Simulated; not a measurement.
# One crystal, many levels of theory: Cu2O (Cuprite)

Wanted: a ladder of band gaps for Cu2O (Cuprite), from density functionals to G0W0.

Main program and level: unnamed code; density functionals, hybrids and G0W0, plane waves, PAW.

The database entry behind the starting cell differs from later determinations by our own check (0.1 to 0.3 % short, probably kX units), so it need not match the best structure at ambient conditions.

In doubt: one-shot GW on d or f shells is unsure (step 6), so the values of those runs are not to be relied on.

## 1. Starting point

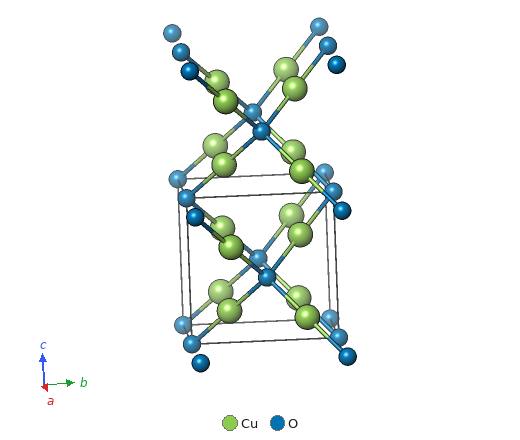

The starting structure, seen slightly off an axis (copper green, oxygen blue). 2×1×2 cells are drawn. Bonds to atoms that aren't drawn are left out. Some periodic images of atoms are drawn too.

The cell and positions come from the Crystallography Open Database and are kept as given unless a step says otherwise. The default PAW set here is soft_2. Its files were made with PBE.

## 2. LDA on the 6×6×6 mesh

Levels along a band path and on the mesh show where this functional puts the band edges.

This step: DFT, LDA, plane waves, PAW.

The input, input.yaml:

```yaml
crystal:
  lattice:
    - [4.26, 0.0, 0.0]
    - [0.0, 4.26, 0.0]
    - [0.0, 0.0, 4.26]
  atoms:
    - { symbol: Cu, position: [0.25, 0.25, 0.25] }
    - { symbol: Cu, position: [0.25, 0.75, 0.75] }
    - { symbol: Cu, position: [0.75, 0.75, 0.25] }
    - { symbol: Cu, position: [0.75, 0.25, 0.75] }
    - { symbol: O, position: [0.0, 0.0, 0.0] }
    - { symbol: O, position: [0.5, 0.5, 0.5] }
kpoints:
  mp_grid: { grid: [6, 6, 6] }
  band_path:
    path:
      - [[0.0, 0.0, 0.0], [0.0, 0.5, 0.0], [0.5, 0.5, 0.0], [0.0, 0.0, 0.0], [0.5, 0.5, 0.5], [0.0, 0.5, 0.0]]
      - [[0.5, 0.5, 0.5], [0.5, 0.5, 0.0]]
    npoints: 10
hamiltonian:
  xc: lda
scf:
  occupations: { method: fermi_dirac, width: 0.02 }
  n_extra_bands: 6
output:
  eigenvalues: true
  forces: true
  stress: true
  write_density: true
  write_potential: true
  elf: true
  volumetric_format: npy
```

Launch:

```console
> dft run input.yaml --threads 3 --pin off --max-ram 92160MiB --backend cuda --events-out ev --progress --plain --runs-dir out --devices 1 --max-vram 13GiB  # rebuilt from the run's record
```

Numbers of over 12 decimals in the logs are rounded to 6 here.

What it wrote:

```text
scf.n_extra_bands = 6 over 44 filled bands (N_el = 88.0): the run solves 50 bands
GPUs: using 1 of 1 available (devices: 1).
Engine: dft, x86_64-unknown-linux-gnu
Pseudopotentials: kind: paw
Pseudopotential: Cu, paw, valence charge 19, recommended cutoff 420 eV (normal), Cu.paw
Pseudopotential: O, paw, valence charge 6, recommended cutoff 420 eV (normal), O.paw
Functional definition: SPW92
  exchange = slater_x
  correlation = pw_c
device memory: the entry about to start is reckoned to put 1.5 GiB on a device that reports 46.8 GiB free (of which the cap on the GPU budget leaves the run 13.0 GiB)
GPU FFT provider: cuFFT
GPU libraries: cuBLAS 13.8.2, cuFFT 12.4.0, cuSOLVER 12.3.4
Crystal: 6 atoms, lattice volume = 77.309 Å³
Basis set: ecut = 420 eV, 1503 PW (Γ)
Bands: 50, of which v1, the nominal top of the filled ones, is band 44 counted from 1 (43 counted from 0)
Symmetry: 48 space group operations
Space group: Pn-3m (ITA 224), of the structure as read, at distance tolerance 4.3e-5 Å
k-points: 20 of 216
Non-local potential: Cu, projectors of the file, l = 0: 3, l = 1: 2, l = 2: 3, l = 3: 1
Non-local potential: O, projectors of the file, l = 0: 2, l = 1: 2, l = 2: 1
PAW form: soft (Blöchl's): semilocal exchange-correlation on the pseudo side does not see the compensation charge
PAW frozen core: Cu, regenerated for the run's functional, and the local potential with it (the file was generated under x = pbe(κ = 0.804, μ = 0.219515), c = pbe(β = 0.066725))
PAW frozen core: O, regenerated for the run's functional, and the local potential with it (the file was generated under x = pbe(κ = 0.804, μ = 0.219515), c = pbe(β = 0.066725))
PAW one-centre angular grid: Cu, 590 points (default); XC on 64 Gauss nodes
PAW one-centre angular grid: O, 110 points (default); XC on 64 Gauss nodes
Initial density: superposition of atomic densities (neutral atoms: chi_scale 0, normalization atom), corrected by the library's trained network
Initial wavefunctions: pseudopotential atomic-orbital guess
GPU buffer pool allocated for 27000 grid points (all kernels)
GPU transforms: local potential and band sums: pruned to the plane-wave sphere, on 30×30×30
Functional: x = slater, c = lda
SCF iter   1: F=—  HF=-27330.534649 eV  |F-HF|=—  |Δ(HF+E_count)|=         —  Δρ=2.36e-2  dr2=2.61e-1  ethr=1.77e-3  ⟨swp⟩=6.2  Hψ=3563  notcnv=0
preconditioner: auto → Resta (q_TF=auto, 2.788 Å⁻¹)  ε∞=15.8  [insulator: Δε(μ)=0.528 eV  Ē_g=8.210 eV  σ=0.020 eV  W_gap=1.00  n_scr=26 (ndim 8)  ℏωp=31.6 eV  f_vac=0.023  D(μ)=0.00/eV (n_scr^D=0)  ε∞_Penn≈15.8]
SCF iter   2: F=—  HF=-27330.493968 eV  |F-HF|=—  |Δ(HF+E_count)|=   4.07e-2  Δρ=1.11e-2  dr2=5.69e-2  ethr=2.96e-4  ⟨swp⟩=2.0  Hψ=1800  notcnv=0  defer=20
SCF iter   3: F=—  HF=-27330.473390 eV  |F-HF|=—  |Δ(HF+E_count)|=   2.06e-2  Δρ=5.20e-3  dr2=1.04e-2  ethr=6.46e-5  ⟨swp⟩=2.5  Hψ=1818  notcnv=0  defer=20
SCF iter   4: F=—  HF=-27330.470960 eV  |F-HF|=—  |Δ(HF+E_count)|=   2.43e-3  Δρ=1.87e-3  dr2=1.42e-3  ethr=1.19e-5  ⟨swp⟩=2.0  Hψ=1284  notcnv=0  defer=20
SCF iter   5: F=—  HF=-27330.471081 eV  |F-HF|=—  |Δ(HF+E_count)|=   1.21e-4  Δρ=3.52e-4  dr2=7.33e-5  ethr=1.61e-6  ⟨swp⟩=2.0  Hψ=1319  notcnv=0  defer=20
SCF iter   6: F=—  HF=-27330.471194 eV  |F-HF|=—  |Δ(HF+E_count)|=   1.13e-4  Δρ=7.12e-5  dr2=2.21e-6  ethr=8.33e-8  ⟨swp⟩=2.0  Hψ=1499  notcnv=0  defer=20
SCF iter   7: F=—  HF=-27330.471193 eV  |F-HF|=—  |Δ(HF+E_count)|=   1.46e-7  Δρ=3.66e-5  dr2=6.37e-7  ethr=2.52e-9  ⟨swp⟩=2.6  Hψ=1571  notcnv=0  defer=20
SCF iter   8: F=-27330.471193 eV  HF=-27330.471194 eV  |F-HF|=1.70e-8  |Δ(HF+E_count)|=   1.66e-8  Δρ=6.25e-6  dr2=3.08e-8  ethr=1.14e-10  ⟨swp⟩=9.9  Hψ=6507  notcnv=0
SCF 1 converged in 8 iterations: F = -27330.471193 eV  dr2 = 3.08e-8
[...]
device memory: the entry about to start is reckoned to put 3.0 GiB on a device that reports 46.8 GiB free (of which the cap on the GPU budget leaves the run 13.0 GiB)
NSCF: frozen V_eff on 62 k-points, pencils in batches of 32, up to order 220
SCF converged after 8 iterations
Free energy (F): -27330.471193 eV
Harris-Foulkes:  -27330.471194 eV  (|F-HF|=1.70e-8)
Internal energy: -27330.471193 eV  (E = F + TS)
E sigma→0 (E₀):  -27330.471193 eV
Entropy (-TS):   -0.000000 eV (-0.000 meV/atom)
Fermi energy:    10.816244 eV
--- Per-component energies (eV) ---
  E_band       = -1853.764829
  E_kinetic    = 1543.419481
  E_local      = -19744.795365  (includes V_loc(G=0)·N_el)
  E_nonlocal   = 1695.185513
  E_hartree    = 8596.752583
  E_xc         = -493.472562
  E_vxc        = -638.331204  (∫ρ·V_xc dr)
  E_paw        = -6679.300034  (= ΣΔE_a)
  E_vpaw       = -1902.770836  (= ΣTr[D̂ρ^β])
  E_aug_tail   = 0.005857  (compensation charges beyond the density's cutoff)
  E_ewald      = -12250.259150
  E_core_change = 1.992483  (= ΣΔE_core)
  E_smearing   = -0.000000  (= −TS)
  E_closure    = 0.000000  (closes the sum)
  Σ components = -27330.471193   (vs F -27330.471193, Δ=0.00e0)
--- Forces (eV/Å), atoms counted from 1 ---
  atom   1  Cu    -0.00000000     0.00000000     0.00000000
  atom   2  Cu     0.00000000     0.00000000    -0.00000000
  atom   3  Cu    -0.00000000     0.00000000    -0.00000000
  atom   4  Cu     0.00000000     0.00000000     0.00000000
  atom   5  O      0.00000000     0.00000000    -0.00000000
  atom   6  O      0.00000000     0.00000000     0.00000000
  max |Σ_I F_I| component: 2.31e-18 eV/Å
--- Stress (GPa, compression-positive) ---
       -8.389515       0.000000       0.000000
        0.000000      -8.389515       0.000000
        0.000000       0.000000      -8.389515
  P = ⅓ Tr σ = -8.3895 GPa (-83.895 kbar)
--- Band table (eV; the first three rows and the last of 20) ---
  k-point 0: bands = [... 40 lower, 8.9855, 10.5353, 10.5353, 10.5353, 11.0729, 11.7402, 11.7402, 18.3829, ... 2 higher]
  k-point 1: bands = [... 40 lower, 8.9620, 9.6684, 10.4653, 10.4653, 11.3144, 12.1801, 12.6628, 17.9379, ... 2 higher]
  k-point 2: bands = [... 40 lower, 9.1396, 9.1396, 10.2767, 10.2767, 11.9687, 13.2630, 13.2742, 16.5200, ... 2 higher]
  k-point 19: bands = [... 40 lower, 9.5190, 9.9691, 9.9691, 9.9691, 12.9546, 12.9546, 12.9546, 15.3790, ... 2 higher]
```

Wall time 4.5 s (1 × NVIDIA H100 80GB HBM3 (shared by 6 runs) with 3 threads of AMD EPYC 7R13 (Zen 3), shared host); peak memory 0.94 GiB; 4.7 s of CPU time.

The column dr2 measures how far the density is from self-consistency, as an energy; F and HF (Harris–Foulkes) agree once it is small.

This step gave:

| Quantity | Value |
| --- | --- |
| pressure | -8.390 GPa |
| filled bands | 44 |
| gap | 0.5376 eV |
| valence top at | Γ |
| conduction bottom at | Γ |
| least direct gap | 0.5376 eV |

Over mesh and path the gap is 0.538 eV, direct, at k = Γ. The pressure in this cell is -8 GPa; the cell is kept.

## 3. r2SCAN on the 6×6×6 mesh

r2SCAN is a meta-GGA: it depends on the kinetic-energy density as well as on the density and its gradient.

This step: DFT, r2SCAN, plane waves, PAW.

The input, input.yaml:

```yaml
crystal:
  lattice:
    - [4.26, 0.0, 0.0]
    - [0.0, 4.26, 0.0]
    - [0.0, 0.0, 4.26]
  atoms:
    - { symbol: Cu, position: [0.25, 0.25, 0.25] }
    - { symbol: Cu, position: [0.25, 0.75, 0.75] }
    - { symbol: Cu, position: [0.75, 0.75, 0.25] }
    - { symbol: Cu, position: [0.75, 0.25, 0.75] }
    - { symbol: O, position: [0.0, 0.0, 0.0] }
    - { symbol: O, position: [0.5, 0.5, 0.5] }
kpoints:
  mp_grid: { grid: [6, 6, 6] }
  band_path:
    path: [[0.0, 0.0, 0.0], [0.0, 0.5, 0.0], [0.5, 0.5, 0.0], [0.5, 0.5, 0.5]]
    npoints: 1
hamiltonian:
  xc: r2scan
scf:
  occupations: { method: fixed }
  n_extra_bands: 6
output:
  eigenvalues: true
  forces: true
  stress: true
```

What it wrote:

```text
[...]
GPUs: using 1 of 1 available (devices: 1).
[...]
GPU FFT provider: cuFFT
GPU libraries: cuBLAS 13.8.2, cuFFT 12.4.0, cuSOLVER 12.3.4
Crystal: 6 atoms, lattice volume = 77.309 Å³
Basis set: ecut = 500 eV, 1935 PW (Γ), exchange–correlation on 128×128×128 points (64 copies of the dense FFT grid, shifted against one another)
Bands: 50, of which v1, the nominal top of the filled ones, is band 44 counted from 1 (43 counted from 0)
Symmetry: 48 space group operations
[...]
k-points: 20 of 216
[...]
GPU buffer pool allocated for 32768 grid points (all kernels)
[...]
SCF iter   1: F=—  HF=-27659.898466 eV  |F-HF|=—  |Δ(HF+E_count)|=         —  Δρ=3.50e-2  dr2=5.60e-1  dr2_τ=1.16e-1  ethr=1.77e-3  ⟨swp⟩=4.8  Hψ=3322  notcnv=0  defer=63
[...]
SCF iter   9: F=-27659.837891 eV  HF=-27659.837891 eV  |F-HF|=6.73e-10  |Δ(HF+E_count)|=   1.07e-8  Δρ=1.84e-6  dr2=2.14e-9  dr2_τ=8.33e-11  ethr=1.14e-10  ⟨swp⟩=8.4  Hψ=4034  notcnv=0
SCF 1 converged in 9 iterations: F = -27659.837891 eV  dr2 = 2.14e-9
[...]
concurrent solve slots: 2 of 3 are kept, ahead of what memory takes: no pass of the eigensolver takes more rounds on 2
[...]
NSCF: frozen V_eff on 4 k-points
SCF converged after 9 iterations
Free energy (F): -27659.837891 eV
[...]
Internal energy: -27659.837891 eV  (E = F + TS)
E sigma→0 (E₀):  -27659.837891 eV
Fermi energy:    10.802844 eV
[...]
--- Stress (GPa, compression-positive) ---
       -1.234857       0.000000       0.000000
        0.000000      -1.234857       0.000000
        0.000000       0.000000      -1.234857
  P = ⅓ Tr σ = -1.2349 GPa (-12.349 kbar)
--- Band table (eV; the first three rows and the last of 20) ---
  k-point 0: bands = [... 40 lower, 9.1604, 10.8028, 10.8028, 10.8028, 11.5738, 12.2844, 12.2844, 19.2338, ... 2 higher]
  k-point 1: bands = [... 40 lower, 9.1337, 9.9642, 10.7364, 10.7364, 11.8166, 12.7159, 13.1712, 18.7405, ... 2 higher]
  k-point 2: bands = [... 40 lower, 9.3120, 9.3120, 10.5609, 10.5609, 12.4780, 13.7996, 13.8043, 17.1399, ... 2 higher]
  k-point 19: bands = [... 40 lower, 9.8885, 10.2057, 10.2057, 10.2057, 13.5167, 13.5167, 13.5167, 16.0462, ... 2 higher]
```

The job ended after 5.7 s (1 × NVIDIA H100 80GB HBM3 (shared by 6 runs) with 3 threads; peak memory 0.98 GiB; 4 s of CPU time).

This step gave:

```
pressure             : -1.235 GPa
gap                  : 0.7710 eV
valence top at       : Γ
conduction bottom at : Γ
least direct gap     : 0.7710 eV
```

Over mesh and listed points the gap is 0.771 eV, direct, at k = Γ. r2SCAN against LDA: 0.771 − 0.538 = +0.233 eV. The runs also differ in plane-wave cutoff (420 eV and 500 eV), so how much of this comes from the functional alone is not known.

## 4. HSE06 on the 4×4×4 mesh

HSE06 mixes in a quarter of exact exchange at short range.

This step: DFT, HSE06, plane waves, PAW.

Edit input.yaml of step 3 so:

```diff
@@ -13,3 +13,3 @@
 kpoints:
-  mp_grid: { grid: [6, 6, 6] }
+  mp_grid: { grid: [4, 4, 4] }
   band_path:
@@ -18,3 +18,3 @@
 hamiltonian:
-  xc: r2scan
+  xc: hse06
 scf:
@@ -24,3 +24 @@
   eigenvalues: true
-  forces: true
-  stress: true
```

What it wrote:

```text
[...]
GPUs: using 1 of 1 available (devices: 1).
[...]
davidson cushion auto → on  (no smearing: the cushion is to keep the highest requested band from converging to the state above it; pin scf.eigensolver.cushion to override)
[...]
GPU FFT provider: cuFFT
GPU libraries: cuBLAS 13.8.2, cuFFT 12.4.0, cuSOLVER 12.3.4
Crystal: 6 atoms, lattice volume = 77.309 Å³
Basis set: ecut = 420 eV, 1503 PW (Γ)
[...]
Fermi energy:    9.952871 eV
[...]
--- Band table (eV; the first three rows and the last of 10) ---
  k-point 0: bands = [... 40 lower, 7.6920, 9.9529, 9.9529, 9.9529, 11.9576, 12.4437, 12.4437, 20.0303, ... 2 higher]
  k-point 1: bands = [... 40 lower, 7.7712, 8.4832, 9.8210, 9.8210, 12.5291, 13.3638, 13.8923, 18.5611, ... 2 higher]
  k-point 2: bands = [... 40 lower, 8.2184, 8.2184, 9.6303, 9.6303, 13.7675, 13.7675, 15.5910, 15.5910, ... 2 higher]
  k-point 9: bands = [... 40 lower, 9.0374, 9.1821, 9.1821, 9.1821, 13.7757, 13.7757, 13.7757, 16.7441, ... 2 higher]
[key lines of the parts left out:]
Free energy (F): -27629.011459 eV
```

Run time: 17 s. Hardware: 1 × NVIDIA H100 80GB HBM3 (shared by 6 runs) with 3 threads; peak memory 1.2 GiB.

Numbers from this step:

```yaml
gap: 2.005 eV
valence_top_at: Γ
conduction_bottom_at: Γ
least_direct_gap: 2.005 eV
exact_exchange_fraction: 0.25
```

Over mesh and listed points the gap is 2.005 eV, direct, at k = Γ. HSE06 against LDA: 2.005 − 0.538 = +1.467 eV. The runs also differ in mesh (6×6×6 and 4×4×4), so how much of this comes from the functional alone is not known.

## 5. PBE0 on the 4×4×4 mesh

PBE0 mixes in a quarter of exact exchange at all distances.

This step: DFT, PBE0, plane waves, PAW.

Edit input.yaml of step 4 so:

```diff
@@ -18,3 +18,3 @@
 hamiltonian:
-  xc: hse06
+  xc: pbe0
 scf:
```

What it wrote:

```text
[...]
GPUs: using 1 of 1 available (devices: 1).
[...]
GPU FFT provider: cuFFT
GPU libraries: cuBLAS 13.8.2, cuFFT 12.4.0, cuSOLVER 12.3.4
Crystal: 6 atoms, lattice volume = 77.309 Å³
Basis set: ecut = 420 eV, 1503 PW (Γ)
Bands: 50, of which v1, the nominal top of the filled ones, is band 44 counted from 1 (43 counted from 0)
Symmetry: 48 space group operations
[...]
k-points: 10 of 64
[...]
Fermi energy:    9.573118 eV
[...]
--- Band table (eV; the first three rows and the last of 10) ---
  k-point 0: bands = [... 40 lower, 7.2811, 9.5731, 9.5731, 9.5731, 12.3303, 12.7455, 12.7455, 20.4154, ... 2 higher]
  k-point 1: bands = [... 40 lower, 7.3576, 8.0752, 9.4341, 9.4341, 12.9036, 13.6842, 14.2370, 18.9296, ... 2 higher]
  k-point 2: bands = [... 40 lower, 7.8093, 7.8093, 9.2358, 9.2358, 14.1459, 14.1459, 15.9435, 15.9435, ... 2 higher]
  k-point 9: bands = [... 40 lower, 8.6310, 8.7859, 8.7859, 8.7859, 14.1116, 14.1116, 14.1116, 17.1330, ... 2 higher]
[key lines of the parts left out:]
Free energy (F): -27629.616136 eV
```

Wall time 18 s (1 × NVIDIA H100 80GB HBM3 (shared by 6 runs) with 3 threads); peak memory 1.2 GiB; 25 s of CPU time.

Numbers from this step:

```
gap                     : 2.757 eV
valence top at          : Γ
conduction bottom at    : Γ
least direct gap        : 2.757 eV
exact-exchange fraction : 0.25
```

Over mesh and listed points the gap is 2.757 eV, direct, at k = Γ. PBE0 against HSE06: 2.757 − 2.005 = +0.752 eV, with the same mesh, files and cutoff, and both edges at the same k points.

## 6. G0W0@LDA, 4×4×4 mesh, 612 empty bands, screening to 230 eV

G0W0 replaces the xc potential by a self-energy built once from the orbitals of the start. Levels are corrected in the window of bands that the input names, at points of the mesh.

This step: G0W0 on LDA, plane waves, PAW.

Edit input.yaml of step 5 so:

```diff
@@ -14,11 +14,11 @@
   mp_grid: { grid: [4, 4, 4] }
-  band_path:
-    path: [[0.0, 0.0, 0.0], [0.0, 0.5, 0.0], [0.5, 0.5, 0.0], [0.5, 0.5, 0.5]]
-    npoints: 1
 hamiltonian:
-  xc: pbe0
+  xc: lda
 scf:
   occupations: { method: fixed }
-  n_extra_bands: 6
-output:
-  eigenvalues: true
+gw:
+  n_empty_bands: 612
+  ecut_chi: 230.0
+  qp_bands: [v2, c2]
+  qp_kpoints: band_edges
+  screening: { model: contour_deformation }
```

What it wrote:

```text
GPUs: using 1 of 1 available (devices: 1).
[...]
GPU FFT provider: cuFFT
GPU libraries: cuBLAS 13.8.2, cuFFT 12.4.0, cuSOLVER 12.3.4
Crystal: 6 atoms, lattice volume = 77.309 Å³
Basis set: ecut = 420 eV, 1503 PW (Γ)
Bands: 53, of which v1, the nominal top of the filled ones, is band 44 counted from 1 (43 counted from 0)
Symmetry: 48 space group operations
[...]
k-points: 10 of 64
[...]
1    46     12.6618   -10.1361    -3.3423   -13.7890  0.7556    12.9753    12.9723  root
[...]
9    43      9.9741   -41.5416     7.0747   -34.3285  0.6440     9.8347     9.8356  root
     9    44      9.9741   -41.5416     7.0747   -34.3285  0.6440     9.8347     9.8356  root
     9    45     12.9559    -9.2536    -3.9465   -13.5911  0.7465    13.3524    13.3470  root
     9    46     12.9559    -9.2536    -3.9465   -13.5911  0.7465    13.3524    13.3470  root
[key lines of the parts left out:]
SCF converged after 8 iterations
Free energy (F): -27330.460432 eV
Fermi energy:    10.541235 eV
```

It took 40 s on 1 × NVIDIA H100 80GB HBM3 (shared by 6 runs) with 3 threads; peak memory 2 GiB; 63 s of CPU time.

This step gave:

```
bands summed                                    : 656
RPA ε∞ on this mesh (eigenvalues)               : 11.33, 11.33, 11.33
plane waves in the screening matrix             : 619
G0W0 gap over the corrected points              : 1.383 eV
k of the valence top                            : 0, 0, 0
k of the conduction bottom                      : 0, 0, 0
starting gap on the mesh                        : 0.5375 eV
Z at the valence top                            : 0.6560
Z at the conduction bottom                      : 0.6722
least direct G0W0 gap over the corrected points : 1.383 eV
```

Over 8 of 10 irreducible mesh points the G0W0 gap is 1.383 eV, direct, at k = Γ. The LDA gap of this run on the mesh is 0.538 eV. The two states that bound the G0W0 gap lie that far apart at the start, so the correction of the gap is 1.383 − 0.538 = +0.845 eV.

[end of part 1 of 2]

[Paths, hosts, dates, memory and timing lines, banners, echoed tables and standing remarks are left out of the program output.]

[Logs are printed without paths, hosts, clocks, repeated set-up lines and the standing remarks that a program may print on its own settings, such as how far it seeks lower states.]

[Runs of the session that timed out or met a known fault of the program may be left out.]

[Cells called generated may have been cut or substituted from an entry of the Crystallography Open Database or the Materials Project.]

[Hosts, paths, dates, database ids (printed as entryN), source tags and the programs' standing remarks are cut or masked in the printed files.]

[Where an RPA ε∞ is given, it is that of the G0W0 mesh and is not shown converged in it. Names of k-points follow the symmetry that the program found, which can be lower than the space group named. Band edges on a path are those of the sampled points; other points can move an edge, and change direct to indirect where valleys lie close.]

[Hybrid gaps are those of their k-mesh and are not shown converged in it.]
